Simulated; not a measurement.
**Te_O in SnO2 (P4_2/mnm), charge −1**

Aim: the structure, spin and electronic states of Te_O in SnO2 (P4_2/mnm) with charge −1. The model is a cell of 72 host atoms with 1 O taken out and 1 Te put in.

Calculated with an electronic-structure code; plane-wave PAW DFT, r2SCAN; relaxation and single points of a defect supercell at fixed charge in a uniform background.

## 1. Starting point

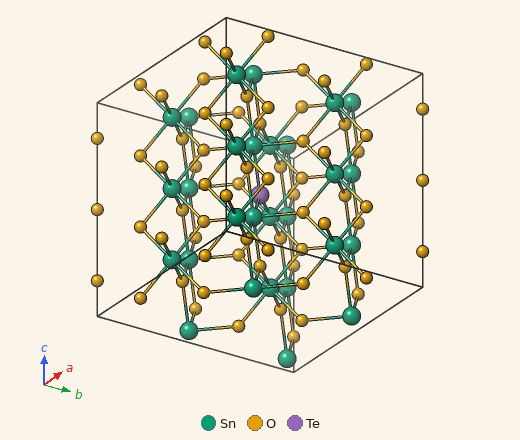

The starting structure, seen from a free direction (tin teal, oxygen orange, tellurium purple). Bonds to atoms that aren't drawn are left out. Some periodic images of atoms are drawn too.

The cell holds 72 atoms: 24 Sn, 47 O and 1 Te. Its edges and angles: a = 9.516 Å, b = 9.516 Å, c = 9.602 Å, α = 90.0°, β = 90.0°, γ = 90.0°. It derives from SnO2 (space group P4_2/mnm). Nearest the centre at fractional (0.403, 0.597, 0.500): Te28 at 0.00 Å, Sn25 at 2.06 Å, Sn62 at 2.07 Å, Sn68 at 2.07 Å, O45 at 2.61 Å, O65 at 2.92 Å, O71 at 2.92 Å, O30 at 2.92 Å. The cell carries charge −1.

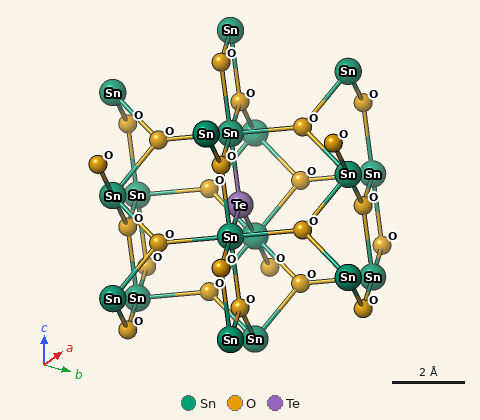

The atoms within 5 Å of the centre.

Screening for the image-charge correction: ε∞ = (4.60, 4.60, 4.91), ε0 = (13.48, 13.48, 10.42), from a response run on this crystal (DFPT, PBEsol) at that run's own cell.

The cell's shortest repeat is 9.5 Å.

Spin is on, and the cell's moment is fixed at 1 μB.

## 2. Relaxing the atoms, r2SCAN

Each atom starts 0.05 Å or so off its site in a random direction: a symmetric start keeps its symmetry, and would miss off-centre moves and Jahn–Teller distortions. Forces are taken at one point at (¼, ¼, ¼). The cell holds 1 electron more than the neutral one, with a uniform background that keeps it neutral on the whole. The electron count is odd, so at least one spin is unpaired; this run locks the moment at 1 μB.

Input file qm1_M1.relax/input.yaml:

```yaml
crystal:
  lattice:
    - [9.51550307, 0.0, 0.0]
    - [0.0, 9.51550307, 0.0]
    - [0.0, 0.0, 9.60204439]
  atoms:
    - { symbol: Sn, position: [0.25, 0.25, 0.16666667] }
    - { symbol: Sn, position: [0.0, 0.0, 0.0] }
    - { symbol: O, position: [0.09702862, 0.40297138, 0.16666667] }
    - { symbol: O, position: [0.40297138, 0.09702862, 0.16666667] }
    - { symbol: O, position: [0.15297138, 0.15297138, 0.0] }
    - { symbol: O, position: [0.34702862, 0.34702862, 0.0] }
    - { symbol: Sn, position: [0.25, 0.25, 0.5] }
    - { symbol: Sn, position: [0.0, 0.0, 0.33333333] }
    - { symbol: O, position: [0.09702862, 0.40297138, 0.5] }
    - { symbol: O, position: [0.40297138, 0.09702862, 0.5] }
    - { symbol: O, position: [0.15297138, 0.15297138, 0.33333333] }
    - { symbol: O, position: [0.34702862, 0.34702862, 0.33333333] }
    - { symbol: Sn, position: [0.25, 0.25, 0.83333333] }
    - { symbol: Sn, position: [0.0, 0.0, 0.66666667] }
    - { symbol: O, position: [0.09702862, 0.40297138, 0.83333333] }
    - { symbol: O, position: [0.40297138, 0.09702862, 0.83333333] }
    - { symbol: O, position: [0.15297138, 0.15297138, 0.66666667] }
    - { symbol: O, position: [0.34702862, 0.34702862, 0.66666667] }
    - { symbol: Sn, position: [0.25, 0.75, 0.16666667] }
    - { symbol: Sn, position: [0.0, 0.5, 0.0] }
    - { symbol: O, position: [0.09702862, 0.90297138, 0.16666667] }
    - { symbol: O, position: [0.40297138, 0.59702862, 0.16666667] }
    - { symbol: O, position: [0.15297138, 0.65297138, 0.0] }
    - { symbol: O, position: [0.34702862, 0.84702862, 0.0] }
    - { symbol: Sn, position: [0.25, 0.75, 0.5] }
    - { symbol: Sn, position: [0.0, 0.5, 0.33333333] }
    - { symbol: O, position: [0.09702862, 0.90297138, 0.5] }
    - { symbol: Te, position: [0.40297138, 0.59702862, 0.5] }
    - { symbol: O, position: [0.15297138, 0.65297138, 0.33333333] }
    - { symbol: O, position: [0.34702862, 0.84702862, 0.33333333] }
    - { symbol: Sn, position: [0.25, 0.75, 0.83333333] }
    - { symbol: Sn, position: [0.0, 0.5, 0.66666667] }
    - { symbol: O, position: [0.09702862, 0.90297138, 0.83333333] }
    - { symbol: O, position: [0.40297138, 0.59702862, 0.83333333] }
    - { symbol: O, position: [0.15297138, 0.65297138, 0.66666667] }
    - { symbol: O, position: [0.34702862, 0.84702862, 0.66666667] }
    - { symbol: Sn, position: [0.75, 0.25, 0.16666667] }
    - { symbol: Sn, position: [0.5, 0.0, 0.0] }
    - { symbol: O, position: [0.59702862, 0.40297138, 0.16666667] }
    - { symbol: O, position: [0.90297138, 0.09702862, 0.16666667] }
    - { symbol: O, position: [0.65297138, 0.15297138, 0.0] }
    - { symbol: O, position: [0.84702862, 0.34702862, 0.0] }
    - { symbol: Sn, position: [0.75, 0.25, 0.5] }
    - { symbol: Sn, position: [0.5, 0.0, 0.33333333] }
    - { symbol: O, position: [0.59702862, 0.40297138, 0.5] }
    - { symbol: O, position: [0.90297138, 0.09702862, 0.5] }
    - { symbol: O, position: [0.65297138, 0.15297138, 0.33333333] }
    - { symbol: O, position: [0.84702862, 0.34702862, 0.33333333] }
    - { symbol: Sn, position: [0.75, 0.25, 0.83333333] }
    - { symbol: Sn, position: [0.5, 0.0, 0.66666667] }
    - { symbol: O, position: [0.59702862, 0.40297138, 0.83333333] }
    - { symbol: O, position: [0.90297138, 0.09702862, 0.83333333] }
    - { symbol: O, position: [0.65297138, 0.15297138, 0.66666667] }
    - { symbol: O, position: [0.84702862, 0.34702862, 0.66666667] }
    - { symbol: Sn, position: [0.75, 0.75, 0.16666667] }
    - { symbol: Sn, position: [0.5, 0.5, 0.0] }
    - { symbol: O, position: [0.59702862, 0.90297138, 0.16666667] }
    - { symbol: O, position: [0.90297138, 0.59702862, 0.16666667] }
    - { symbol: O, position: [0.65297138, 0.65297138, 0.0] }
    - { symbol: O, position: [0.84702862, 0.84702862, 0.0] }
    - { symbol: Sn, position: [0.75, 0.75, 0.5] }
    - { symbol: Sn, position: [0.5, 0.5, 0.33333333] }
    - { symbol: O, position: [0.59702862, 0.90297138, 0.5] }
    - { symbol: O, position: [0.90297138, 0.59702862, 0.5] }
    - { symbol: O, position: [0.65297138, 0.65297138, 0.33333333] }
    - { symbol: O, position: [0.84702862, 0.84702862, 0.33333333] }
    - { symbol: Sn, position: [0.75, 0.75, 0.83333333] }
    - { symbol: Sn, position: [0.5, 0.5, 0.66666667] }
    - { symbol: O, position: [0.59702862, 0.90297138, 0.83333333] }
    - { symbol: O, position: [0.90297138, 0.59702862, 0.83333333] }
    - { symbol: O, position: [0.65297138, 0.65297138, 0.66666667] }
    - { symbol: O, position: [0.84702862, 0.84702862, 0.66666667] }
  host:
    repeats: [2, 2, 3]
    atoms:
      - { symbol: Sn, position: [0.5, 0.5, 0.5] }
      - { symbol: Sn, position: [0.0, 0.0, 0.0] }
      - { symbol: O, position: [0.19405723, 0.80594277, 0.5] }
      - { symbol: O, position: [0.80594277, 0.19405723, 0.5] }
      - { symbol: O, position: [0.30594277, 0.30594277, 0.0] }
      - { symbol: O, position: [0.69405723, 0.69405723, 0.0] }
total_charge: -1
basis:
  ecutwfc: 500
  xc_grid: 2
hamiltonian:
  xc: r2scan
  pseudopotentials: { kind: paw, paw: { folder: soft_1 } }
kpoints:
  mp_grid: { grid: [1, 1, 1], shift: [0.25, 0.25, 0.25] }
magnetization:
  spin_polarized: true
  initial_magnetization: 1
  spin_locking: { lock_magnetization: hard }
scf:
  occupations: { method: fixed }
  max_iter: 60
output:
  forces: true
  charged_corrections:
    epsilon: [4.6, 4.6, 4.91]
    static_epsilon: [13.48, 13.48, 10.42]
    defect_position: [0.402971, 0.597029, 0.5]
relax:
  f_tol: 0.02
  max_steps: 80
  random_displacement: { amplitude: 0.05, seed: 1165 }
checkpoint:
  write: "../qm1_M1.relax.run"
  compress: false
  write_wavefunctions: true
  write_every: 100000
```

Run with:

```
$ dft run input.yaml --threads 4 --pin off --max-ram 15073MiB --backend cpu --events-out ev --progress --plain --runs-dir out
```

Numbers of over 12 decimals in the logs are rounded to 6 here.

Output:

```text
[... repeated set-up lines and file paths are left out, and long positions are rounded to six places ...]
Warning: This run holds its total moment fixed (magnetization.spin_locking.lock_magnetization: hard) and mixes its density by anderson or broyden (scf.mixing.algorithm, typed or taken by auto). [...]
Engine: dft, aarch64-unknown-linux-gnu
Pseudopotentials: kind: paw
Pseudopotential: Sn, paw, valence charge 14, recommended cutoff 500 eV (meta_gga), soft_1/Sn.paw
Pseudopotential: O, paw, valence charge 6, recommended cutoff 500 eV (meta_gga), soft_1/O.paw
Pseudopotential: Te, paw, valence charge 16, recommended cutoff 500 eV (meta_gga), soft_1/Te.paw
Functional definition: r2SCAN
  parameter k0 = 0.174
  parameter k1 = 0.065
  parameter a1 = 4.9479
  exchange = r2scan_x(k0 = k0, k1 = k1, a1 = a1)
  correlation = r2scan_c
Crystal: 72 atoms, lattice volume = 869.415 Å³
Basis set: ecut = 500 eV, 22119 PW (Γ), exchange–correlation on 144×144×144 points (8 copies of the dense FFT grid, shifted against one another)
Bands: 390, of which v1, the nominal top of the filled ones, is band 318 counted from 1 (317 counted from 0)
Symmetry: 1 space group operations
k-points: 1
Non-local potential: Sn, projectors of the file, l = 0: 2, l = 1: 2, l = 2: 2, l = 3: 1
Non-local potential: O, projectors of the file, l = 0: 2, l = 1: 2, l = 2: 1
Non-local potential: Te, projectors of the file, l = 0: 2, l = 1: 2, l = 2: 2, l = 3: 1
PAW form: soft (Blöchl's): semilocal exchange-correlation on the pseudo side does not see the compensation charge
PAW frozen core: Sn, regenerated for the run's functional (the file was generated under x = pbe(κ = 0.804, μ = 0.219515), c = pbe(β = 0.066725))
PAW frozen core: O, regenerated for the run's functional (the file was generated under x = pbe(κ = 0.804, μ = 0.219515), c = pbe(β = 0.066725))
PAW frozen core: Te, regenerated for the run's functional (the file was generated under x = pbe(κ = 0.804, μ = 0.219515), c = pbe(β = 0.066725))
PAW one-centre angular grid: Sn, 590 points (default); XC on 160 Gauss nodes
PAW one-centre angular grid: O, 302 points (default); XC on 160 Gauss nodes
PAW one-centre angular grid: Te, 590 points (default); XC on 160 Gauss nodes
Initial density: superposition of atomic densities (chi_scale 0.1, normalization cell, long waves kept (reshape's long-wave potential 0.66 eV rms))
Starting moments: Σ|m| = 1 μB on 72 of 72 sites
Initial wavefunctions: pseudopotential atomic-orbital guess
Functional: x = r2scan, c = r2scan; τ floored in thin density (d = 2e-4 eV/Å³)
SCF iter   1: F=—  HF=-178630.145723 eV  |F-HF|=—  |Δ(HF+E_count)|=         —  Δρ=4.03e-2 (↑3.93e-2 ↓4.03e-2)  dr2=5.56e1  dr2_τ=1.50e0  dr2_m=5.59e-3  M=1.000 μB ∫|m|=1.015 μB  β_m=1.20  ethr=3.10e-3  ⟨swp⟩=8.0  Hψ=2710  notcnv=0  defer=136
preconditioner: auto → Resta (q_TF=auto, 2.589 Å⁻¹)  ε∞=3.2  [insulator: Δε(μ)=1.095 eV  Ē_g=21.037 eV  n_scr=250 (ndim 8)  ℏωp=31.5 eV  f_vac=0.000  ε∞_Penn≈3.2]
spin=Collinear: Resta preconditioning applied to the charge; magnetization (m = ρ↑ − ρ↓) channel mixes plain (no charge-response kernel on spin).
SCF iter   2: F=—  HF=-178625.809829 eV  |F-HF|=—  |Δ(HF+E_count)|=    4.34e0  Δρ=2.64e-2 (↑2.64e-2 ↓2.63e-2)  dr2=2.28e1  dr2_τ=1.18e-1  dr2_m=4.17e-4  M=1.000 μB ∫|m|=1.063 μB  β_m=1.20  ethr=3.10e-3  ⟨swp⟩=4.0  Hψ=1493  notcnv=0  defer=139  κ⁻¹=1.0e0(r=1)
SCF iter   3: F=—  HF=-178624.823773 eV  |F-HF|=—  |Δ(HF+E_count)|=   9.86e-1  Δρ=1.25e-2 (↑1.24e-2 ↓1.25e-2)  dr2=3.29e0  dr2_τ=4.07e-2  dr2_m=3.27e-4  M=1.000 μB ∫|m|=1.079 μB  β_m=1.20  ethr=3.10e-3  ⟨swp⟩=3.5  Hψ=2134  notcnv=0  defer=140  κ⁻¹=8.5e-2(r=2)
SCF iter   4: F=—  HF=-178624.943248 eV  |F-HF|=—  |Δ(HF+E_count)|=   1.19e-1  Δρ=6.34e-3 (↑6.34e-3 ↓6.30e-3)  dr2=5.94e-1  dr2_τ=1.46e-2  dr2_m=8.85e-5  M=1.000 μB ∫|m|=1.080 μB  β_m=1.20  ethr=5.18e-4  ⟨swp⟩=3.0  Hψ=1282  notcnv=0  defer=141  κ⁻¹=1.2e-2(r=3)
SCF iter   5: F=—  HF=-178625.020882 eV  |F-HF|=—  |Δ(HF+E_count)|=   7.76e-2  Δρ=1.67e-3 (↑1.67e-3 ↓1.65e-3)  dr2=7.98e-2  dr2_τ=9.27e-4  dr2_m=6.59e-5  M=1.000 μB ∫|m|=1.079 μB  β_m=1.20  ethr=9.35e-5  ⟨swp⟩=2.5  Hψ=1488  notcnv=0  defer=141  κ⁻¹=6.2e-4(r=4)
SCF iter   6: F=—  HF=-178625.044508 eV  |F-HF|=—  |Δ(HF+E_count)|=   2.36e-2  Δρ=9.43e-4 (↑9.00e-4 ↓9.43e-4)  dr2=2.33e-2  dr2_τ=4.24e-4  dr2_m=1.40e-4  M=1.000 μB ∫|m|=1.081 μB  β_m=1.20  ethr=1.26e-5  ⟨swp⟩=3.0  Hψ=1031  notcnv=0  defer=141  κ⁻¹=1.9e-4(r=5)
SCF iter   7: F=—  HF=-178625.044280 eV  |F-HF|=—  |Δ(HF+E_count)|=   2.28e-4  Δρ=2.80e-4 (↑2.80e-4 ↓2.75e-4)  dr2=1.46e-3  dr2_τ=3.36e-5  dr2_m=4.32e-6  M=1.000 μB ∫|m|=1.080 μB  β_m=1.20  ethr=3.67e-6  ⟨swp⟩=3.0  Hψ=1285  notcnv=0  defer=141  κ⁻¹=4.1e-5(r=6)
SCF iter   8: F=—  HF=-178625.045843 eV  |F-HF|=—  |Δ(HF+E_count)|=   1.56e-3  Δρ=1.50e-4 (↑1.50e-4 ↓1.49e-4)  dr2=5.37e-4  dr2_τ=8.31e-6  dr2_m=8.67e-7  M=1.000 μB ∫|m|=1.080 μB  β_m=1.20  ethr=2.31e-7  ⟨swp⟩=2.0  Hψ=1345  notcnv=0  defer=140  κ⁻¹=7.2e-6(r=7)
SCF iter   9: F=—  HF=-178625.045927 eV  |F-HF|=—  |Δ(HF+E_count)|=   8.40e-5  Δρ=6.25e-5 (↑6.25e-5 ↓6.00e-5)  dr2=8.31e-5  dr2_τ=1.00e-6  dr2_m=9.78e-7  M=1.000 μB ∫|m|=1.080 μB  β_m=1.20  ethr=8.46e-8  ⟨swp⟩=2.0  Hψ=1278  notcnv=0  defer=141  κ⁻¹=2.1e-6(r=8)
[...]
relax step  18: F+E_penalty+E_count = -178638.67532464 eV  Δ(F+E_penalty+E_count) = -2.469e-5 eV  max|allowed force component| = 1.391e-2 eV/Å  Δτ_max = 0.0036 Å  (6 SCF iters, accepted)
NSCF: frozen V_eff on 1 k-points
the band table was solved once a step of the walk had ended and its energy, with any forces and stress, was formed, with the checks that follow a solve (3376 applications of the Hamiltonian). They found nothing against the state; [...]
iter 1 solved again at ethr=8.16e-12 eV; its pass at ethr=3.10e-3 eV (dr2=5.18e-8 eV) is discarded
SCF iter   1: F=—  HF=-178638.675325 eV  |F-HF|=—  |Δ(HF+E_count)|=         —  Δρ=1.47e-6 (↑1.47e-6 ↓1.47e-6)  dr2=5.18e-8  dr2_τ=9.91e-10  dr2_m=5.10e-10  M=1.000 μB ∫|m|=1.079 μB  β_m=1.20  ethr=8.16e-12  ⟨swp⟩=1.0  Hψ=2168  notcnv=0
SCF iter   2: F=-178638.675325 eV  HF=-178638.675325 eV  |F-HF|=2.66e-8  |Δ(HF+E_count)|=   2.34e-8  Δρ=1.05e-6 (↑1.05e-6 ↓1.05e-6)  dr2=2.73e-8  dr2_τ=4.39e-10  dr2_m=1.53e-11  M=1.000 μB ∫|m|=1.079 μB  ethr=8.15e-12  ⟨swp⟩=3.0  Hψ=1713  notcnv=0
SCF 19 converged in 2 iterations: F = -178638.675325 eV  dr2 = 2.73e-8
NSCF: frozen V_eff on 1 k-points
the band table was solved once a step of the walk had ended and its energy, with any forces and stress, was formed, with the checks that follow a solve (2455 applications of the Hamiltonian). They found nothing against the state; [...]
SCF converged after 2 iterations
Stability not checked: this state was not tested for a lower state beside it, because the mixer in use, unlike msr1, does not test its closes by its own steps (another_mixer; see scf.mixing.algorithm and scf.lower_state_search)
Magnetization: 1.0000 μB (318.0000 up, 317.0000 down)
Absolute magnetization: 1.0638 μB (∫|ρ↑−ρ↓|, with the PAW one-centre terms)
Spin contamination: 0.0002 ħ² per cell (⟨S²⟩ above its minimum at these occupations)
Per-site moments (μB) at R_I (Å): [(0.00617123, 0.838204), (0.00613955, 0.838177), (0.0070275, 0.839367), [... 69 left out ...]
Free energy (F): -178638.675325 eV
Harris-Foulkes:  -178638.675325 eV  (|F-HF|=2.66e-8)
Internal energy: -178638.675325 eV  (E = F + TS)
E sigma→0 (E₀):  -178638.675325 eV
Fermi energy:    12.306520 (↑ 12.306520, ↓ 10.721755) eV
--- Per-component energies (eV) ---
  E_band       = -1892.738896
  E_kinetic    = 12314.814653
  E_local      = -38684.290541  (includes V_loc(G=0)·N_el)
  E_nonlocal   = 6000.198273
  E_hartree    = 17852.615768
  E_xc         = -6224.197207
  E_vxc        = -6954.884743  (∫ρ·V_xc dr)
  E_paw        = -118051.339077  (= ΣΔE_a)
  E_vpaw       = -10708.605586  (= ΣTr[D̂ρ^β])
  E_aug_tail   = 0.015017  (compensation charges beyond the density's cutoff)
  E_vtau       = 434.782105  (kinetic-family band-sum trace: ∫τ·v_τ [+ j·A + Jᵃ·Aᵃ] dr)
  E_ewald      = -51862.923561
  E_core_change = 16.431349  (= ΣΔE_core)
  E_smearing   = -0.000000  (= −TS)
  E_closure    = 0.000000  (closes the sum)
  E_deformation_potential = -18.070604  (in the stress; not in F)
  Σ components = -178638.675325   (vs F -178638.675325, Δ=0.00e0)
--- Forces (eV/Å), atoms counted from 1 ---
  atom   1  Sn    -0.00160774     0.00019905    -0.00044862
  atom   2  Sn    -0.00022923     0.00047449    -0.00024866
  [... 22 atoms left out ...]
  atom  25  Sn     0.00110100    -0.00348988     0.00034477
  [... 2 atoms left out ...]
  atom  28  Te    -0.01392024    -0.00502807     0.00174832
  atom  29  O      0.00139245     0.00096324     0.00501888
  [... 5 atoms left out ...]
  atom  35  O      0.00148739     0.00087248    -0.00467875
  atom  36  O      0.00114261    -0.00279200    -0.00135108
  [... 8 atoms left out ...]
  atom  45  O      0.00571869    -0.00751944     0.00027661
  [... 16 atoms left out ...]
  atom  62  Sn     0.00149754    -0.00174291    -0.00130857
  [... 2 atoms left out ...]
  atom  65  O     -0.00105716     0.00139463    -0.00383961
  [... 2 atoms left out ...]
  atom  68  Sn     0.00144295    -0.00242909     0.00218866
  [... 2 atoms left out ...]
  atom  71  O     -0.00035630     0.00135025     0.00320535
  [... 1 atom left out ...]
  max |Σ_I F_I| component: 1.10e-3 eV/Å
--- Charged-cell corrections in eV (Makov–Payne, q = -1.000 e, ε = [13.480, 13.480, 10.420]) ---
  F (periodic)     = -178638.675325  (uncorrected; the corrections below are reported, never added to it)
  E_corr1          = +0.171879  (monopole, q²α_M/2ε̄L, of the cell on which ε is isotropic)
  F Makov-Payne    = -178638.503445  (F + E_corr1; no measured alignment; for a localised charge, not one spread in a band: unchecked)
  no potential alignment in this run, which stands beside a crystal: run the host's input off dft write-host-input, and read the two finished runs by dft place-levels (neither reads a slab, a wire or a sheet, whose cell leaves a vacuum)
--- Band table (eV) ---
  k-point 0 ↑: bands = ["-26.0277", "-26.0221", "-25.9623", "-25.8833", [... 382 left out ...] "21.1475", "21.2214", "21.2455", "21.3301"]
  k-point 0 ↓: bands = ["-26.0233", "-26.0180", "-25.9539", "-25.8729", [... 382 left out ...] "21.1851", "21.2585", "21.2830", "21.3667"]
--- Relaxed structure (18 steps of the walk, 17 accepted, 0 SCFs on fresh bases) ---
  F+E_penalty+E_count = -178638.67532464 eV   max|allowed force component| = 1.391e-2 eV/Å
  atoms:
    - { symbol: Sn, position: [0.253357, 0.246935, 0.164607] }
    - { symbol: Sn, position: [0.001559, -0.001431, 4.9333649513159053e-5] }
    [... 22 atoms left out ...]
    - { symbol: Sn, position: [0.149068, 0.721541, 0.499900] }
    [... 2 atoms left out ...]
    - { symbol: Te, position: [0.419032, 0.681905, 0.499958] }
    - { symbol: O, position: [0.137466, 0.645269, 0.307619] }
    [... 5 atoms left out ...]
    - { symbol: O, position: [0.137255, 0.645472, 0.692251] }
    - { symbol: O, position: [0.333531, 0.867941, 0.681012] }
    [... 8 atoms left out ...]
    - { symbol: O, position: [0.595826, 0.391057, 0.500011] }
    [... 16 atoms left out ...]
    - { symbol: Sn, position: [0.508467, 0.488634, 0.325550] }
    [... 2 atoms left out ...]
    - { symbol: O, position: [0.679296, 0.639222, 0.334634] }
    [... 2 atoms left out ...]
    - { symbol: Sn, position: [0.508320, 0.488585, 0.674527] }
    [... 2 atoms left out ...]
    - { symbol: O, position: [0.679019, 0.639376, 0.665328] }
    [... 1 atom left out ...]
```

Run time: 20 min. Hardware: 4 threads of Arm Neoverse V1, shared host; peak memory 5 GiB.

(Part 1 of 2 ends here.)

[Logs are printed without paths, hosts, clocks, repeated set-up lines and the standing remarks that a program may print on its own settings, such as how far it seeks lower states.]

[Hosts, paths, dates, database ids (printed as entryN), source tags and the programs' standing remarks are cut or masked in the printed files.]

[A defect's name tells the site on which it was built; relaxed atoms can leave that site.]

[For some hosts the program warned that the k-mesh of the response run may be too coarse for force constants and the static dielectric constant; such warnings are not shown here.]
